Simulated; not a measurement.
# AlH₆NSi: single points with varied inputs

How do the results and run time of AlH₆NSi respond when the settings are drawn wide?

The runs use an electronic-structure code, Gaussian basis; the settings change from run to run.

1 further run of the same task is left out (it didn't finish).

**1. The molecule**

The geometry comes from an earlier relaxation with PBE0-D4 in a triple-zeta def2 set; it is a stationary point, not always the lowest conformer.

9 atoms, charge 0, spin multiplicity 1.

Atoms are counted from 1 here; the program's logs count them from 0.

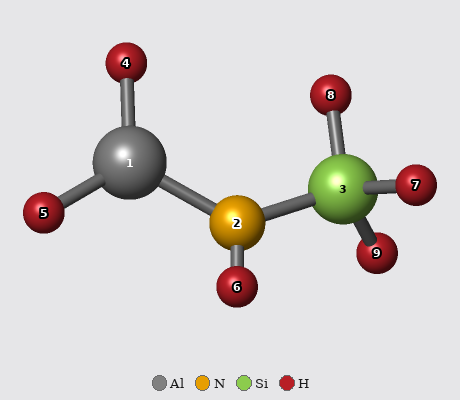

The geometry (aluminium grey, nitrogen amber, silicon green, hydrogen red); atoms are numbered from 1 in the order of the file.

As a file:

```xyz
9

Al   -0.7444    0.8796   -1.3518
N     0.3257    0.5507    0.0351
Si    0.4599   -0.8756    0.9992
H    -1.7362   -0.2612   -1.8122
H    -0.6324    2.3021   -2.0378
H     0.9491    1.3014    0.3052
H     1.8269   -1.4659    0.9421
H    -0.5154   -1.8625    0.4688
H     0.1552   -0.6149    2.4343
```

**2. wB97X/def2-SVPD**

This run has charge +1, multiplicity 2, restricted open-shell orbitals, high accuracy, the search for lower states set to full.

The input, in.yaml:

```yaml
crystal:
  periodic: [false, false, false]
  atoms:
    - {symbol: Al, position_ang: [-0.744372, 0.879581, -1.351800]}
    - {symbol: N, position_ang: [0.325698, 0.550730, 0.035093]}
    - {symbol: Si, position_ang: [0.459878, -0.875611, 0.999152]}
    - {symbol: H, position_ang: [-1.736215, -0.261164, -1.812224]}
    - {symbol: H, position_ang: [-0.632430, 2.302094, -2.037777]}
    - {symbol: H, position_ang: [0.949074, 1.301396, 0.305183]}
    - {symbol: H, position_ang: [1.826873, -1.465949, 0.942145]}
    - {symbol: H, position_ang: [-0.515352, -1.862525, 0.468837]}
    - {symbol: H, position_ang: [0.155248, -0.614854, 2.434291]}
basis:
  gaussian: {orbitals: def2-SVPD}
total_charge: 1
magnetization: {spin_polarized: false, initial_magnetization: 1}
hamiltonian: {xc: {name: wB97X}}
accuracy: high
scf: {lower_state_search: full}
```

On the command line:

```console
dft run in.yaml --threads 2 --pin off --events-out ev --progress --plain --max-ram 4352MiB
```

What it wrote:

```text
Functional definition: wB97X
  name "wB97X"
  cite "Chai & Head-Gordon, J. Chem. Phys. 128, 084106 (2008) doi:10.1063/1.2834918"
  cite "Becke, J. Chem. Phys. 107, 8554 (1997) doi:10.1063/1.475007"
  parameter omega = 0.3/bohr
  parameter cx = 0.157706
  parameter cx1 = 0.726479
  parameter cx2 = 1.04760
  parameter cx3 = -5.70635
  parameter cx4 = 13.2794
  parameter css1 = -4.33879
  parameter css2 = 18.2308
  parameter css3 = -31.7430
  parameter css4 = 17.2901
  parameter cos1 = 2.37031
  parameter cos2 = -11.3995
  parameter cos3 = 6.58405
  parameter cos4 = -3.78132
  # The coefficients of nought are those of the uniform gas.
  exchange = spin_sum(e_x_unif_sr(omega)*poly(b97_u_x, 1 - cx, cx1, cx2, cx3, cx4)) + cx*exact_x_sr(omega)
      + exact_x_lr(omega)
  correlation = spin_sum(e_c_pw_same_spin*poly(b97_u_same, 1, css1, css2, css3, css4))
      + integral(e_c_pw_opposite_spin*poly(b97_u_opposite, 1, cos1, cos2, cos3, cos4))
2367 factors; integrals over basis functions are off by at most 3.6e-9 eV
551 factors; integrals over basis functions are off by at most 1.9e-9 eV
mean field evaluation 1: about -16034.2110 eV, gradient 7.3e1 eV
mean field evaluation 2: about -16034.2481 eV, gradient 7.2e1 eV
mean field evaluation 4: about -16046.2458 eV, gradient 1.0e1 eV
mean field evaluation 8: about -16047.0577 eV, gradient 5.4e-1 eV
mean field evaluation 16: about -16047.0653 eV, gradient 6.6e-4 eV
mean field evaluation 32: about -16046.8573 eV, gradient 1.8e0 eV
mean field evaluation 64: about -15948.0958 eV, gradient 1.3e2 eV
mean field evaluation 96: about -16047.0653 eV, gradient 9.7e-7 eV
mean field evaluation 128: about -16047.0653 eV, gradient 3.5e-7 eV
mean field evaluation 160: about -16047.0653 eV, gradient 7.1e-8 eV
mean field evaluation 192: about -16042.9763 eV, gradient 2.3e1 eV
mean field evaluation 224: about -16046.9435 eV, gradient 2.5e0 eV
mean field -16047.06526198 eV, -589.7187712861 hartree, gradient 3.9e-8 eV, S^2 0.750000; 10 other end points of the search recorded, 0 dependent functions left out
reference -16047.06525686 eV, -589.7187710982 hartree; 20, 19 occupied and 96, 97 virtual orbitals, 2367 factors
Total energy: -16047.06525686 eV, -589.7187710982 hartree
```

Run time: 3.2 min. Hardware: 2 threads of Arm Neoverse V1, shared host; peak memory 1.2 GiB.

**3. r2SCAN50/x2c-TZVPPall**

Set apart from the defaults: D3(BJ) with three-body dispersion.

Edit in.yaml of step 2 so:

```diff
@@ -13,7 +13,3 @@
 basis:
-  gaussian: {orbitals: def2-SVPD}
-total_charge: 1
-magnetization: {spin_polarized: false, initial_magnetization: 1}
-hamiltonian: {xc: {name: wB97X}}
-accuracy: high
-scf: {lower_state_search: full}
+  gaussian: {orbitals: x2c-TZVPPall}
+hamiltonian: {xc: {name: r2SCAN50}, dispersion: d3bjatm}
```

The command is unchanged.

What it wrote:

```text
Functional definition: r2SCAN50
  name "r2SCAN50"
  cite "Bursch, Neugebauer, Ehlert & Grimme, J. Chem. Phys. 156, 134105 (2022) doi:10.1063/5.0086040"
  cite "Furness, Kaplan, Ning, Perdew & Sun, J. Phys. Chem. Lett. 11, 8208 (2020) doi:10.1021/acs.jpclett.0c02405"
  cite "Furness, Kaplan, Ning, Perdew & Sun, J. Phys. Chem. Lett. 11, 9248 (2020) doi:10.1021/acs.jpclett.0c03077"
  parent r2scan
  parameter a = 0.5
  parameter k0 = 0.174
  parameter k1 = 0.065
  parameter a1 = 4.9479
  exchange = (1 - a)*r2scan_x(k0 = k0, k1 = k1, a1 = a1) + a*exact_x
  correlation = r2scan_c
1159 factors; their error is unknown
mean field evaluation 1: about -16085.6496 eV, gradient 5.0e1 eV
mean field evaluation 2: about -16082.7351 eV, gradient 5.9e1 eV
mean field evaluation 4: about -16090.4518 eV, gradient 4.9e-1 eV
mean field evaluation 8: about -16090.5408 eV, gradient 2.0e-1 eV
mean field evaluation 16: about -16090.5409 eV, gradient 1.6e-5 eV
mean field -16090.54086929 eV, -591.3164703861 hartree, gradient 1.6e-5 eV, S^2 0.000000; 0 other end points of the search recorded, 0 dependent functions left out
reference -16090.54087840 eV, -591.3164707210 hartree; 20, 20 occupied and 179, 179 virtual orbitals, 1159 factors
Total energy: -16090.60141662 eV, -591.3186954594 hartree
Relativity: scalar
```

Run time: 5.5 s. Hardware: 2 threads of Arm Neoverse V1, shared host; peak memory 0.34 GiB.

**4. BHLYP/def2-SVPD**

This run has coordinates scaled by 0.92, D4 dispersion, the search for lower states set to light.

The input, in.yaml:

```yaml
crystal:
  periodic: [false, false, false]
  atoms:
    - {symbol: Al, position_ang: [-0.684822, 0.809215, -1.243656]}
    - {symbol: N, position_ang: [0.299642, 0.506672, 0.032285]}
    - {symbol: Si, position_ang: [0.423087, -0.805562, 0.919220]}
    - {symbol: H, position_ang: [-1.597318, -0.240271, -1.667246]}
    - {symbol: H, position_ang: [-0.581836, 2.117927, -1.874755]}
    - {symbol: H, position_ang: [0.873148, 1.197284, 0.280769]}
    - {symbol: H, position_ang: [1.680723, -1.348673, 0.866773]}
    - {symbol: H, position_ang: [-0.474124, -1.713523, 0.431330]}
    - {symbol: H, position_ang: [0.142828, -0.565665, 2.239547]}
basis:
  gaussian: {orbitals: def2-SVPD}
hamiltonian: {xc: {name: BHLYP}, dispersion: d4}
scf: {lower_state_search: light}
```

Launched as before.

What it wrote:

```text
Functional definition: BHLYP
  name "BHLYP"
  cite "Becke, J. Chem. Phys. 98, 1372 (1993) doi:10.1063/1.464304"
  cite "Becke, Phys. Rev. A 38, 3098 (1988) doi:10.1103/PhysRevA.38.3098"
  cite "Lee, Yang & Parr, Phys. Rev. B 37, 785 (1988) doi:10.1103/PhysRevB.37.785"
  parameter a = 0.5
  exchange = (1 - a)*b88_x + a*exact_x
  correlation = lyp_c
1109 factors; their error is unknown
mean field evaluation 1: about -16050.0210 eV, gradient 5.1e1 eV
mean field evaluation 2: about -16048.0049 eV, gradient 5.7e1 eV
mean field evaluation 4: about -16055.0353 eV, gradient 3.6e-1 eV
mean field evaluation 8: about -16055.3248 eV, gradient 7.0e-3 eV
mean field -16055.32478540 eV, -590.0223031734 hartree, gradient 5.7e-5 eV, S^2 0.000000; 0 other end points of the search recorded, 0 dependent functions left out
reference -16055.32498513 eV, -590.0223105133 hartree; 20, 20 occupied and 96, 96 virtual orbitals, 1109 factors
Total energy: -16055.55309149 eV, -590.0306932674 hartree
```

Run time: 2 s. Hardware: 2 threads of Arm Neoverse V1, shared host.

**5. BHLYP/ANO-RCC-VTZP**

This run has atoms shaken by 0.15 Å, D3(BJ) with three-body dispersion.

The input, in.yaml:

```yaml
crystal:
  periodic: [false, false, false]
  atoms:
    - {symbol: Al, position_ang: [-0.737236, 0.885871, -1.396756]}
    - {symbol: N, position_ang: [0.484891, 0.579744, -0.124519]}
    - {symbol: Si, position_ang: [0.542448, -1.092926, 1.100174]}
    - {symbol: H, position_ang: [-1.934452, -0.410941, -1.691471]}
    - {symbol: H, position_ang: [-0.422253, 2.208573, -2.048560]}
    - {symbol: H, position_ang: [1.108568, 1.314065, 0.299021]}
    - {symbol: H, position_ang: [1.950126, -1.253014, 0.758279]}
    - {symbol: H, position_ang: [-0.648830, -1.938045, 0.403306]}
    - {symbol: H, position_ang: [0.060177, -0.560149, 2.206637]}
basis:
  gaussian: {orbitals: ANO-RCC-VTZP}
hamiltonian: {xc: {name: BHLYP}, dispersion: d3bjatm}
output: {forces: true}
```

The command is unchanged.

What it wrote:

```text
Functional definition: BHLYP
  name "BHLYP"
  cite "Becke, J. Chem. Phys. 98, 1372 (1993) doi:10.1063/1.464304"
  cite "Becke, Phys. Rev. A 38, 3098 (1988) doi:10.1103/PhysRevA.38.3098"
  cite "Lee, Yang & Parr, Phys. Rev. B 37, 785 (1988) doi:10.1103/PhysRevB.37.785"
  parameter a = 0.5
  exchange = (1 - a)*b88_x + a*exact_x
  correlation = lyp_c
1452 factors; their error is unknown
mean field evaluation 1: about -16083.8459 eV, gradient 5.8e1 eV
mean field evaluation 2: about -16067.9937 eV, gradient 9.3e1 eV
mean field evaluation 4: about -16090.7368 eV, gradient 9.6e-1 eV
mean field evaluation 8: about -16090.9202 eV, gradient 2.5e-1 eV
mean field evaluation 16: about -16090.9202 eV, gradient 3.6e-5 eV
mean field -16090.92024242 eV, -591.3304120916 hartree, gradient 3.6e-5 eV, S^2 0.000000; 0 other end points of the search recorded, 0 dependent functions left out
the calculation of the forces begins
reference -16090.92045673 eV, -591.3304199674 hartree; 20, 20 occupied and 162, 162 virtual orbitals, 1452 factors
Total energy: -16091.16757542 eV, -591.3395014117 hartree
Relativity: scalar
Atom 0 at    -0.737236     0.885871    -1.396756 Å, force    -0.162103    -2.125793     1.051581 eV/Å
Atom 1 at     0.484891     0.579744    -0.124519 Å, force     0.133319    -1.618603     2.473989 eV/Å
Atom 2 at     0.542448    -1.092926     1.100174 Å, force    -1.021438     2.162077    -7.577083 eV/Å
Atom 3 at    -1.934452    -0.410941    -1.691471 Å, force     1.313779     1.594419     0.203610 eV/Å
Atom 4 at    -0.422253     2.208573    -2.048560 Å, force    -0.323735     0.821912    -0.778218 eV/Å
Atom 5 at     1.108568     1.314065     0.299021 Å, force    -1.192014    -1.339672    -1.035144 eV/Å
Atom 6 at     1.950126    -1.253014     0.758279 Å, force     0.159434    -1.019253     0.790052 eV/Å
Atom 7 at    -0.648830    -1.938045     0.403306 Å, force     1.933607     0.550316     1.014576 eV/Å
Atom 8 at     0.060177    -0.560149     2.206637 Å, force    -0.840849     0.974598     3.856637 eV/Å
Dipole moment:     0.169755    -0.208805     0.428581 e Å
```

Run time: 11 s. Hardware: 2 threads of Arm Neoverse V1, shared host; peak memory 0.54 GiB.

Largest force 7.945 eV/Å, dipole 2.43 D.

**6. SVWN5/aug-pcseg-2**

Set apart from the defaults: the search for lower states set to light.

The input, in.yaml:

```yaml
crystal:
  periodic: [false, false, false]
  atoms:
    - {symbol: Al, position_ang: [-0.744372, 0.879581, -1.351800]}
    - {symbol: N, position_ang: [0.325698, 0.550730, 0.035093]}
    - {symbol: Si, position_ang: [0.459878, -0.875611, 0.999152]}
    - {symbol: H, position_ang: [-1.736215, -0.261164, -1.812224]}
    - {symbol: H, position_ang: [-0.632430, 2.302094, -2.037777]}
    - {symbol: H, position_ang: [0.949074, 1.301396, 0.305183]}
    - {symbol: H, position_ang: [1.826873, -1.465949, 0.942145]}
    - {symbol: H, position_ang: [-0.515352, -1.862525, 0.468837]}
    - {symbol: H, position_ang: [0.155248, -0.614854, 2.434291]}
basis:
  gaussian: {orbitals: aug-pcseg-2}
hamiltonian: {xc: {name: SVWN5}}
scf: {lower_state_search: light}
output: {forces: true}
```

Same command.

What it wrote:

```text
Functional definition: SVWN5
  name "SVWN5"
  cite "Dirac, Proc. Camb. Phil. Soc. 26, 376 (1930) doi:10.1017/S0305004100016108"
  cite "Slater, Phys. Rev. 81, 385 (1951) doi:10.1103/PhysRev.81.385"
  cite "Vosko, Wilk & Nusair, Can. J. Phys. 58, 1200 (1980) doi:10.1139/p80-159"
  exchange = slater_x
  correlation = vwn5_c
1200 factors; their error is unknown
mean field evaluation 1: about -15977.8230 eV, gradient 8.2e1 eV
mean field evaluation 2: about -15906.9004 eV, gradient 1.5e2 eV
mean field evaluation 4: about -15991.0713 eV, gradient 8.5e0 eV
mean field evaluation 8: about -15991.2792 eV, gradient 1.8e-1 eV
mean field evaluation 16: about -15991.2520 eV, gradient 1.9e-4 eV
mean field -15991.25196561 eV, -587.6676704764 hartree, gradient 1.6e-5 eV, S^2 0.000000; 0 other end points of the search recorded, 0 dependent functions left out
the calculation of the forces begins
reference -15991.25203494 eV, -587.6676730240 hartree; 20, 20 occupied and 264, 264 virtual orbitals, 1200 factors
Total energy: -15991.25203494 eV, -587.6676730240 hartree
Atom 0 at    -0.744372     0.879581    -1.351800 Å, force     0.097046    -0.048522     0.137187 eV/Å
Atom 1 at     0.325698     0.550730     0.035093 Å, force    -0.324195    -0.340974    -0.168688 eV/Å
Atom 2 at     0.459878    -0.875611     0.999152 Å, force    -0.028274     0.155134    -0.122269 eV/Å
Atom 3 at    -1.736215    -0.261164    -1.812224 Å, force    -0.041485    -0.096684     0.008475 eV/Å
Atom 4 at    -0.632430     2.302094    -2.037777 Å, force     0.028670     0.080882    -0.014301 eV/Å
Atom 5 at     0.949074     1.301396     0.305183 Å, force     0.279092     0.356559     0.109458 eV/Å
Atom 6 at     1.826873    -1.465949     0.942145 Å, force     0.138671    -0.053900    -0.013274 eV/Å
Atom 7 at    -0.515352    -1.862525     0.468837 Å, force    -0.114338    -0.086524    -0.077520 eV/Å
Atom 8 at     0.155248    -0.614854     2.434291 Å, force    -0.035187     0.034029     0.140932 eV/Å
Dipole moment:     0.103441     0.149092     0.030838 e Å
```

It took 4.2 s on 2 threads of Arm Neoverse V1, shared host; peak memory 0.37 GiB.

Largest force 0.500 eV/Å, dipole 0.88 D.

[end of part 1 of 2]
